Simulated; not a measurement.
# How the atoms sit in GeI₄

GeI₄ in the cubic space group Pa3̄, with a = 12.346 Å. Cell and atoms were relaxed with r²SCAN.

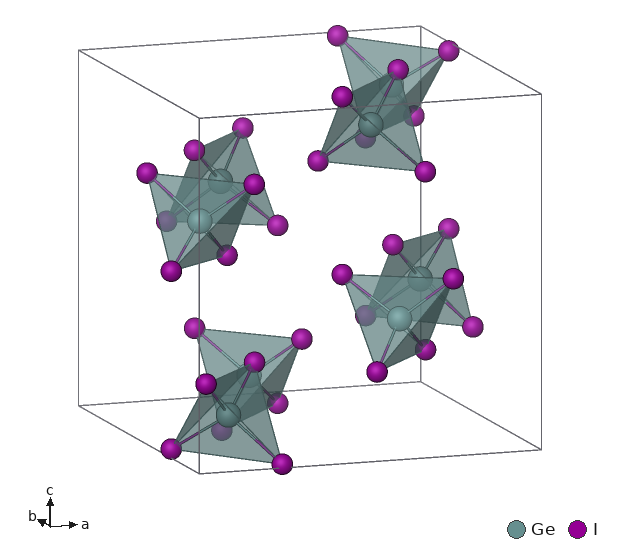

The Ge atoms sit inside the shaded polyhedra. Thin lines mark the conventional cell.

Around each Ge lie four I, at the corners of a tetrahedron, 2.52–2.53 Å away. No two GeI₄ tetrahedra have an atom in common. Each I is bound to one Ge. The bonds drawn end within small groups of atoms, which aren't bound to one another.

The conventional cell holds 8 formula units in 1882.0 Å³, which makes a density of 4.10 g/cm³. Whether GeI₄ takes this structure at room conditions isn't tested here.

Measured cost: 2.5 min on 8 threads of Intel Xeon at 2.60GHz (Ice Lake), shared host (cell relaxation, r2SCAN, GeI4, 40 atoms, k-mesh 3×3×3, cutoff 500 eV).
